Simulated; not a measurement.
**Predicting a coupling of RbVF3 from a short series in U**

One exchange coupling of RbVF3 was computed for several values of U. Fit a simple law to all rows but one, and predict the row left out.

Method: PBEsol with U = 3.2 eV on V d; plane-wave spin-polarised DFT, collinear, PAW, exchange couplings from one run's states; PAW set soft_1.

### Step 1. Starting point

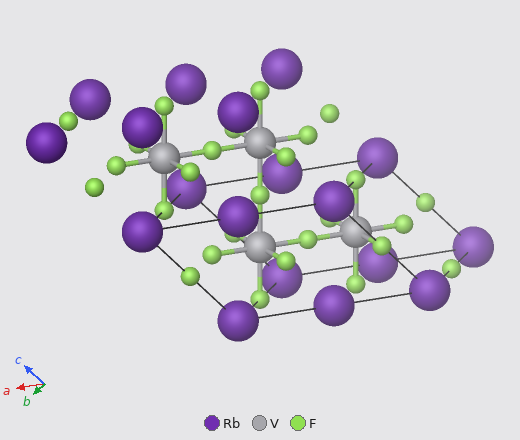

The cell as given, from a free direction (rubidium purple, vanadium grey, fluorine green). 1×1×2 cells are drawn. Some periodic images of atoms are drawn too.

Structure file:

```cif
data_structure
_symmetry_space_group_name_H-M 'Pm-3m'
_symmetry_Int_Tables_number 221
_cell_length_a 4.1820
_cell_length_b 4.1820
_cell_length_c 4.1820
_cell_angle_alpha 90.000
_cell_angle_beta 90.000
_cell_angle_gamma 90.000
_cell_volume 73.14
loop_
_atom_site_label
_atom_site_type_symbol
_atom_site_symmetry_multiplicity
_atom_site_Wyckoff_symbol
_atom_site_fract_x
_atom_site_fract_y
_atom_site_fract_z
_atom_site_occupancy
Rb1 Rb 1 a 0.00000 0.00000 0.00000 1
V1 V 1 b 0.50000 0.50000 0.50000 1
F1 F 3 c 0.50000 0.50000 0.00000 1
```

### Step 2. The reference run

Input file input.yaml:

```yaml
crystal:
  lattice:
    - [8.364, 0.0, 0.0]
    - [4.182, 4.182, 0.0]
    - [4.182, 0.0, 4.182]
  atoms:
    - { symbol: Rb, position: [0.0, 0.0, 0.0] }
    - { symbol: Rb, position: [0.5, 0.0, 0.0] }
    - { symbol: V, position: [0.75, 0.5, 0.5], spin: 2.2 }
    - { symbol: V, position: [0.25, 0.5, 0.5], spin: -2.2 }
    - { symbol: F, position: [0.0, 0.5, 0.0] }
    - { symbol: F, position: [0.5, 0.5, 0.0] }
    - { symbol: F, position: [0.5, 0.5, 0.5] }
    - { symbol: F, position: [0.0, 0.5, 0.5] }
    - { symbol: F, position: [0.0, 0.0, 0.5] }
    - { symbol: F, position: [0.5, 0.0, 0.5] }
magnetization:
  spin_polarized: true
kpoints:
  mp_grid: { grid: [4, 8, 8] }
  band_path:
    path:
      - [0.0, 0.0, 0.0]
      - [0.0, 0.5, 0.0]
      - [0.25, 0.625, 0.25]
      - [0.75, 0.75, 0.375]
      - [0.0, 0.0, 0.0]
      - [0.5, 0.5, 0.5]
      - [0.5, 0.75, 0.25]
    npoints: 11
hamiltonian:
  xc: pbesol
  hubbard:
    sites: [{ species: V, l: d, u_eff: 3.2, starting_ns: occupation_matrices }]
    projectors: ortho-atomic
  pseudopotentials: { kind: paw, paw: { folder: soft_1 }, xc_functional: pbe }
scf:
  occupations: { method: fermi_dirac, width: 0.05 }
  lower_state_search: "off"
output:
  write_bands: true
  eigenstates:
    nscf_kmesh: { grid: [4, 8, 8] }
    top_band: c86
    exchange_couplings: { magnetic: [{ species: V }] }
checkpoint:
  read: ground.run
```

Started as:

```bash
dft run input.yaml --threads 4 --pin off --max-ram 8192MiB --backend cpu --events-out ev --progress --plain --runs-dir out
```

Numbers of over 12 decimals in the logs are rounded to 6 here.

Log:

```text
[...]
k-point 1 ↑: bands = [... 39 lower, 3.4453, 7.0685, 7.1010, 7.1010, 10.7951, 11.3927, 11.5061, 12.7689, ... 9 higher]
  k-point 2 ↑: bands = [... 39 lower, 3.4393, 7.0766, 7.1766, 7.1766, 11.3638, 11.4074, 11.7857, 12.7701, ... 9 higher]
  k-point 18 ↓: bands = [... 39 lower, 3.1791, 7.1717, 7.1913, 7.1913, 11.7868, 11.7868, 12.7259, 12.7461, ... 9 higher]
Occupation matrices written to <dir>
[key lines of the parts left out:]
SCF converged after 13 iterations
Magnetization: 0.0000 μB (43.0000 up, 43.0000 down)
Free energy (F): -17014.788003 eV
Fermi energy:    9.028710 eV
```

It took 1.9 min on 4 threads of Intel Xeon Platinum 8488C (Sapphire Rapids), shared host; peak memory 2.2 GiB; 7.3 min of CPU time.

The state is antiferromagnetic, the couplings are taken by the formula for constrained moments, and E = −Σ J_ij e_i·e_j over ordered pairs of unit vectors. The series follows the V–V pairs at 4.18 Å that are the strongest in this run. The other runs read the same saved state with another U_eff and converge it again.

### Step 3. The series

| U (eV) | J (meV) | mean-field temperature (K) | largest moment (μB) | cheapest rotation on the mesh | gap |
| --- | --- | --- | --- | --- | --- |
| 0 | -5.745 | 271 | 2.19 | not negative | open |
| 1.6 | -3.827 | 179 | 2.23 | not negative | open |
| 2.4 | ? | ? | ? | ? | ? |
| 3.2 | -2.789 | 130 | 2.25 | not negative | open |
| 4 | -2.433 | 113 | 2.25 | not negative | open |
| 4.8 | -2.146 | 100.0 | 2.26 | not negative | open |

The cheapest rotation is the lowest energy of a small turn of the moments; a negative one marks a state that is not the lowest by its couplings. Wanted: J at U = 2.4 eV.

### Step 4. The fit

As a first guess: antiferromagnetic exchange by virtual hops, direct or through an anion, goes as t²/(U + Δ) in its simplest form, with a hopping t and an offset Δ that U does not change. Then 1/|J| is a straight line in U: 1/|J| = a + b U.

| x = U | y = 1/\|J\| | x − x̄ | y − ȳ | fit |
| --- | --- | --- | --- | --- |
| 0 | 0.1741 | -2.72 | -0.160 | 0.1691 |
| 1.6 | 0.2613 | -1.12 | -0.0729 | 0.2662 |
| 3.2 | 0.3586 | 0.48 | 0.0244 | 0.3633 |
| 4 | 0.4110 | 1.28 | 0.0768 | 0.4119 |
| 4.8 | 0.4660 | 2.08 | 0.132 | 0.4604 |

With x̄ = 2.72 and ȳ = 0.3342, least squares gives b = Σ(x − x̄)(y − ȳ)/Σ(x − x̄)² = 0.06070 and a = ȳ − b x̄ = 0.1691. At x = 2.4 the line gives y = 0.3148, so J = -3.18 meV.

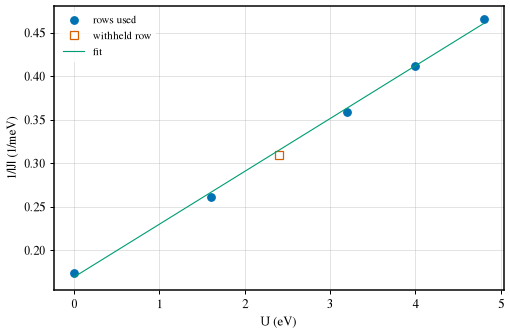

The straight-line fit, with the withheld run beside it.

### Step 5. Results

```json
{"J predicted by the fit": "-3.18 meV", "J of the withheld run": "-3.24 meV", "mean-field temperature of the withheld run": "151 K", "largest moment of the withheld run": "2.24 μB", "its cheapest rotation and gap": "not negative, open"}
```

In words: The fit predicts -3.18 meV, and the withheld run gave -3.24 meV: a miss of 1.9 %. The line holds the rows used within 3 % of J. The ratio a/b = 2.8 eV is the offset Δ of this form, an effective number.

To bear in mind: Temperatures are mean-field values for classical spins, which lie above the model's own transition. Against total energies, these couplings put the other orders at 11 meV («antiferro q=(0,1/2,1/2) +−», self-consistent 11), 22 meV («antiferro q=(0,0,1/2) +−», self-consistent 22) and 33 meV («ferro +», self-consistent 33) a magnetic atom above «antiferro q=(1/2,1/2,1/2) +−» (free energies at a smearing of 0.05 eV; pairs out to 10.2 Å, the last 1 Å of which moves the sums by up to 0.0025 meV; q in fractions of the reciprocal vectors of the smallest cell). The cell is a database entry; whether it is the phase that this substance takes at low temperature was not checked, so the results belong to this structure alone. The program's own search for lower states was off in the run that this rests on.

[Logs and program files are shortened in this print: banners, set-up blocks, solver, clock and traceback lines can be left out without a mark of their own.]

[Logs are printed without paths, hosts, clocks, repeated set-up lines and the standing remarks that a program may print on its own settings, such as how far it seeks lower states.]

[Hosts, paths, dates, database ids (printed as entryN), source tags and the programs' standing remarks are cut or masked in the printed files.]

[Where a cell is said to come from a database of computed structures, the database is the Materials Project.]
